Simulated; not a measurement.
**Cu_Al in AlN (F-43m): charge-transition levels and formation energies**

Charge states of Cu_Al in AlN (F-43m), set against the band edges. Model: a cell of 54 host atoms with 1 Al taken out and 1 Cu put in.

Calculated with an electronic-structure code; place-levels on r2SCAN runs: charge-transition levels and formation energies with image-charge correction and potential alignment at the atomic sites; PAW set soft_1.

## (1) Set-up

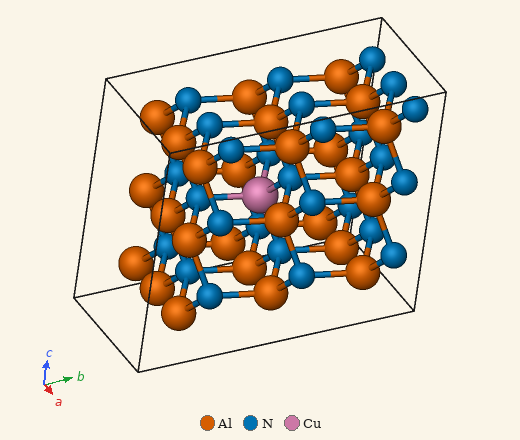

The cell as given, slightly off an axis (aluminium orange, nitrogen blue, copper pink).

The cell holds 54 atoms: 26 Al, 27 N and 1 Cu. Cell: a = 9.269 Å, b = 9.269 Å, c = 9.269 Å, α = 60.0°, β = 60.0°, γ = 60.0°. It derives from AlN (space group F-43m). Nearest the centre at fractional (0.333, 0.667, 0.667): Cu35 at 0.00 Å, N34 at 1.89 Å, N30 at 1.89 Å, N18 at 1.89 Å, N36 at 1.89 Å, Al23 at 3.09 Å, Al31 at 3.09 Å, Al5 at 3.09 Å.

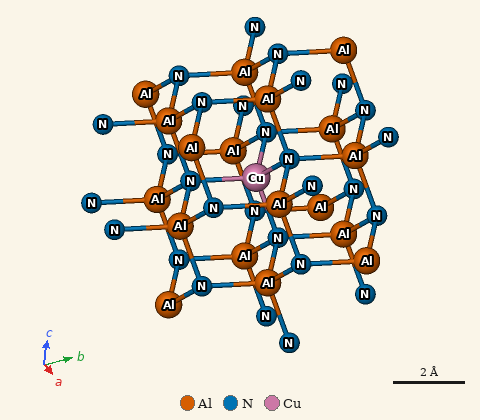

The atoms within 5 Å of the centre.

Coordinates:

```xyz
54
Lattice="0.0000 6.5542 6.5542 6.5542 0.0000 6.5542 6.5542 6.5542 0.0000" Properties=species:S:1:pos:R:3 pbc="T T T"
Al    0.0000    0.0000    0.0000
N     1.0924    1.0924    1.0924
Al    2.1847    2.1847    0.0000
N     3.2771    3.2771    1.0924
Al    4.3695    4.3695    0.0000
N     5.4618    5.4618    1.0924
Al    2.1847    0.0000    2.1847
N     3.2771    1.0924    3.2771
Al    4.3695    2.1847    2.1847
N     5.4618    3.2771    3.2771
Al    6.5542    4.3695    2.1847
N     7.6466    5.4618    3.2771
Al    4.3695    0.0000    4.3695
N     5.4618    1.0924    5.4618
Al    6.5542    2.1847    4.3695
N     7.6466    3.2771    5.4618
Al    8.7389    4.3695    4.3695
N     9.8313    5.4618    5.4618
Al    0.0000    2.1847    2.1847
N     1.0924    3.2771    3.2771
Al    2.1847    4.3695    2.1847
N     3.2771    5.4618    3.2771
Al    4.3695    6.5542    2.1847
N     5.4618    7.6466    3.2771
Al    2.1847    2.1847    4.3695
N     3.2771    3.2771    5.4618
Al    4.3695    4.3695    4.3695
N     5.4618    5.4618    5.4618
Al    6.5542    6.5542    4.3695
N     7.6466    7.6466    5.4618
Al    4.3695    2.1847    6.5542
N     5.4618    3.2771    7.6466
Al    6.5542    4.3695    6.5542
N     7.6466    5.4618    7.6466
Cu    8.7389    6.5542    6.5542
N     9.8313    7.6466    7.6466
Al    0.0000    4.3695    4.3695
N     1.0924    5.4618    5.4618
Al    2.1847    6.5542    4.3695
N     3.2771    7.6466    5.4618
Al    4.3695    8.7389    4.3695
N     5.4618    9.8313    5.4618
Al    2.1847    4.3695    6.5542
N     3.2771    5.4618    7.6466
Al    4.3695    6.5542    6.5542
N     5.4618    7.6466    7.6466
Al    6.5542    8.7389    6.5542
N     7.6466    9.8313    7.6466
Al    4.3695    4.3695    8.7389
N     5.4618    5.4618    9.8313
Al    6.5542    6.5542    8.7389
N     7.6466    7.6466    9.8313
Al    8.7389    8.7389    8.7389
N     9.8313    9.8313    9.8313
```

Screening for the image-charge correction: ε∞ = 4.64, ε0 = 8.51, computed on the host (DFPT, PBEsol, on the r2SCAN cell), and a cell off the functional's own equilibrium shifts the ionic part.

The cell's shortest repeat is 9.3 Å.

## (2) The runs of each charge state

A transition level is the Fermi level at which two charge states cost the same, so each charge needs its own total energy, at its own relaxed structure.

Each atom starts 0.05 Å or so off its site in a random direction: a symmetric start keeps its symmetry, and would miss off-centre moves and Jahn–Teller distortions. Forces are taken at one point at (¼, ¼, ¼). The cell holds 2 electrons more than the neutral one, with a uniform background that keeps it neutral on the whole.

The sampling was tested on the host first: at the k-points planned (1x1x1 shifted 0.25 0.25 0.25) its energy lies 0.045 eV an atom from the dense-mesh value, so the final energies take a denser sampling.

One state's input; the others differ in charge, spin, start and seed, and in occupations where the table says so.

qm2.relax/input.yaml reads:

```yaml
crystal:
  lattice:
    - [0.0, 6.55418986, 6.55418986]
    - [6.55418986, 0.0, 6.55418986]
    - [6.55418986, 6.55418986, 0.0]
  atoms:
    - { symbol: Al, position: [0.0, 0.0, 0.0] }
    - { symbol: "N", position: [0.08333333, 0.08333333, 0.08333333] }
    - { symbol: Al, position: [0.0, 0.0, 0.33333333] }
    - { symbol: "N", position: [0.08333333, 0.08333333, 0.41666667] }
    - { symbol: Al, position: [0.0, 0.0, 0.66666667] }
    - { symbol: "N", position: [0.08333333, 0.08333333, 0.75] }
    - { symbol: Al, position: [0.0, 0.33333333, 0.0] }
    - { symbol: "N", position: [0.08333333, 0.41666667, 0.08333333] }
    - { symbol: Al, position: [0.0, 0.33333333, 0.33333333] }
    - { symbol: "N", position: [0.08333333, 0.41666667, 0.41666667] }
    - { symbol: Al, position: [0.0, 0.33333333, 0.66666667] }
    - { symbol: "N", position: [0.08333333, 0.41666667, 0.75] }
    - { symbol: Al, position: [0.0, 0.66666667, 0.0] }
    - { symbol: "N", position: [0.08333333, 0.75, 0.08333333] }
    - { symbol: Al, position: [0.0, 0.66666667, 0.33333333] }
    - { symbol: "N", position: [0.08333333, 0.75, 0.41666667] }
    - { symbol: Al, position: [0.0, 0.66666667, 0.66666667] }
    - { symbol: "N", position: [0.08333333, 0.75, 0.75] }
    - { symbol: Al, position: [0.33333333, 0.0, 0.0] }
    - { symbol: "N", position: [0.41666667, 0.08333333, 0.08333333] }
    - { symbol: Al, position: [0.33333333, 0.0, 0.33333333] }
    - { symbol: "N", position: [0.41666667, 0.08333333, 0.41666667] }
    - { symbol: Al, position: [0.33333333, 0.0, 0.66666667] }
    - { symbol: "N", position: [0.41666667, 0.08333333, 0.75] }
    - { symbol: Al, position: [0.33333333, 0.33333333, 0.0] }
    - { symbol: "N", position: [0.41666667, 0.41666667, 0.08333333] }
    - { symbol: Al, position: [0.33333333, 0.33333333, 0.33333333] }
    - { symbol: "N", position: [0.41666667, 0.41666667, 0.41666667] }
    - { symbol: Al, position: [0.33333333, 0.33333333, 0.66666667] }
    - { symbol: "N", position: [0.41666667, 0.41666667, 0.75] }
    - { symbol: Al, position: [0.33333333, 0.66666667, 0.0] }
    - { symbol: "N", position: [0.41666667, 0.75, 0.08333333] }
    - { symbol: Al, position: [0.33333333, 0.66666667, 0.33333333] }
    - { symbol: "N", position: [0.41666667, 0.75, 0.41666667] }
    - { symbol: Cu, position: [0.33333333, 0.66666667, 0.66666667] }
    - { symbol: "N", position: [0.41666667, 0.75, 0.75] }
    - { symbol: Al, position: [0.66666667, 0.0, 0.0] }
    - { symbol: "N", position: [0.75, 0.08333333, 0.08333333] }
    - { symbol: Al, position: [0.66666667, 0.0, 0.33333333] }
    - { symbol: "N", position: [0.75, 0.08333333, 0.41666667] }
    - { symbol: Al, position: [0.66666667, 0.0, 0.66666667] }
    - { symbol: "N", position: [0.75, 0.08333333, 0.75] }
    - { symbol: Al, position: [0.66666667, 0.33333333, 0.0] }
    - { symbol: "N", position: [0.75, 0.41666667, 0.08333333] }
    - { symbol: Al, position: [0.66666667, 0.33333333, 0.33333333] }
    - { symbol: "N", position: [0.75, 0.41666667, 0.41666667] }
    - { symbol: Al, position: [0.66666667, 0.33333333, 0.66666667] }
    - { symbol: "N", position: [0.75, 0.41666667, 0.75] }
    - { symbol: Al, position: [0.66666667, 0.66666667, 0.0] }
    - { symbol: "N", position: [0.75, 0.75, 0.08333333] }
    - { symbol: Al, position: [0.66666667, 0.66666667, 0.33333333] }
    - { symbol: "N", position: [0.75, 0.75, 0.41666667] }
    - { symbol: Al, position: [0.66666667, 0.66666667, 0.66666667] }
    - { symbol: "N", position: [0.75, 0.75, 0.75] }
  host:
    repeats: [3, 3, 3]
    atoms:
      - { symbol: Al, position: [0.0, 0.0, 0.0] }
      - { symbol: "N", position: [0.25, 0.25, 0.25] }
total_charge: -2
basis:
  ecutwfc: 500
  xc_grid: 2
hamiltonian:
  xc: r2scan
  pseudopotentials: { kind: paw, paw: { folder: soft_1 } }
kpoints:
  mp_grid: { grid: [1, 1, 1], shift: [0.25, 0.25, 0.25] }
scf:
  occupations: { method: fixed }
  max_iter: 60
output:
  forces: true
  charged_corrections:
    epsilon: 4.64
    static_epsilon: 8.51
    defect_position: [0.333333, 0.666667, 0.666667]
relax:
  f_tol: 0.02
  max_steps: 80
  random_displacement: { amplitude: 0.05, seed: 8989 }
checkpoint:
  write: "../qm2.relax.run"
  compress: false
  write_wavefunctions: true
  write_every: 100000
```

The run is started by

```console
$ dft run input.yaml --threads 4 --pin off --max-ram 7536MiB --backend cpu --events-out ev --progress --plain --runs-dir out
```

The relaxed structure is kept and the sampling changed to a 2×2×2 shifted mesh.

The run of this state that the levels use, under r2SCAN:

qm2.point/input.yaml reads:

```yaml
crystal:
  checkpoint: "../qm2.relax.run"
  host: checkpoint
total_charge: -2
basis:
  ecutwfc: 500
  xc_grid: 2
hamiltonian:
  xc: r2scan
  pseudopotentials: { kind: paw, paw: { folder: soft_1 } }
kpoints:
  mp_grid: { grid: [2, 2, 2], shift: [0.5, 0.5, 0.5] }
scf:
  occupations: { method: fermi_dirac, width: 0.01 }
  max_iter: 60
output:
  forces: true
  eigenvalues: true
  charged_corrections:
    epsilon: 4.64
    static_epsilon: 8.51
    defect_position: [0.333333, 0.666667, 0.666667]
  eigenstates: { localisation: true }
  populations: true
checkpoint:
  read: "../qm2.relax.run"
  write: "../qm2.point.run"
  compress: false
  write_wavefunctions: false
  write_every: 100000
```

Relaxations under r2SCAN at one point at (¼, ¼, ¼); times on 4 threads of Arm Neoverse V2, shared host:

```
charge  moment (μB)  occupations        outcome  steps  largest displacement against the far atoms (Å)     time
    −2            0        fixed      converged      7                                            0.18     55 s
    −1            1        fixed      converged     14                                            0.14  4.2 min
     0            0        fixed  not converged      4                                               -  1.7 min
     0            0  fermi-dirac      converged     19                                            0.11  3.1 min
     0            2        fixed      converged      6                                            0.12  1.9 min
    +1            1        fixed      converged      5                                            0.09    2 min
    +1            3        fixed      converged      6                                            0.07     93 s
```

Single points under r2SCAN at a 2×2×2 shifted mesh; times on 4 threads of Arm Neoverse V2, shared host:

```csv
charge,moment (μB),occupations,outcome,time
−2,0,fermi-dirac,converged,40 s
−1,1,fermi-dirac,converged,1.8 min
0,0,fermi-dirac,converged,45 s
0,2,fermi-dirac,converged,2 min
+1,1,fermi-dirac,converged,1.7 min
+1,3,fermi-dirac,converged,99 s
```

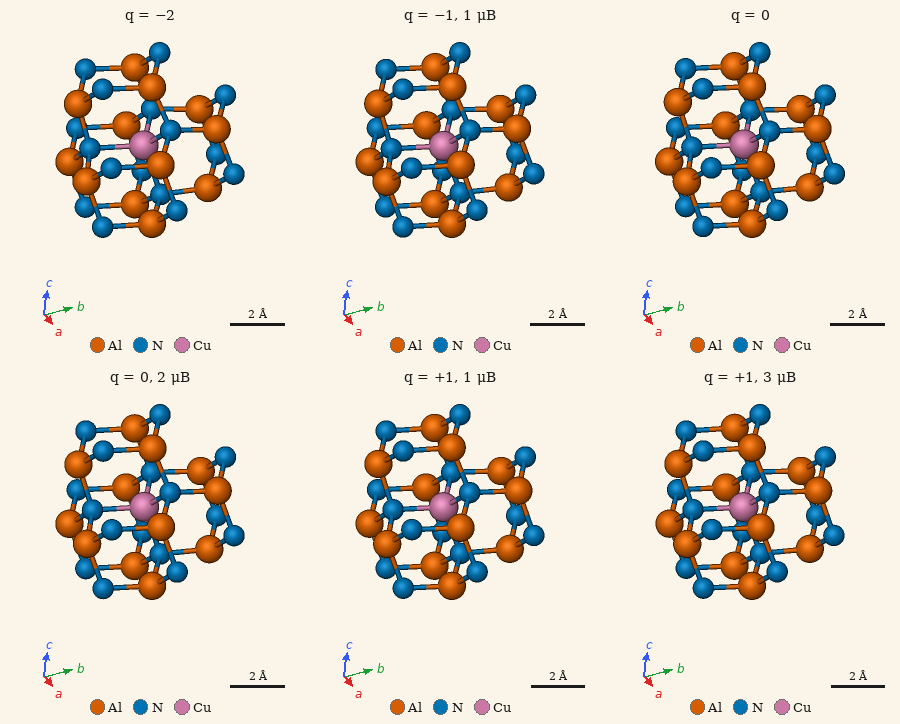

The structures near the centre after relaxation with r2SCAN, by charge.

Distances (Å) from Cu35 to the nearest atoms after relaxation with r2SCAN:

```csv
charge,moment (μB),1.,2.,3.,4.,5.,6.
−2,0,N 2.04,N 2.06,N 2.06,N 2.06,Al 3.04,Al 3.04
−1,1,N 1.98,N 2.02,N 2.02,N 2.04,Al 3.06,Al 3.06
0,0,N 1.97,N 1.97,N 2.00,N 2.00,Al 3.05,Al 3.05
0,2,N 1.96,N 1.98,N 1.99,N 1.99,Al 3.06,Al 3.06
+1,1,N 1.96,N 1.96,N 1.96,N 1.99,Al 3.11,Al 3.11
+1,3,N 1.96,N 1.96,N 1.96,N 1.96,Al 3.11,Al 3.11
```

(Part 1 of 2 ends here.)

[Logs are printed without paths, hosts, clocks, repeated set-up lines and the standing remarks that a program may print on its own settings, such as how far it seeks lower states.]

[Hosts, paths, dates, database ids (printed as entryN), source tags and the programs' standing remarks are cut or masked in the printed files.]

[Where a table of states has a column of steps, it counts the stored structures, which are thinned; the runs took as many ionic steps or more.]

[A defect's name tells the site on which it was built; relaxed atoms can leave that site.]

[For some hosts the program warned that the k-mesh of the response run may be too coarse for force constants and the static dielectric constant; such warnings are not shown here.]
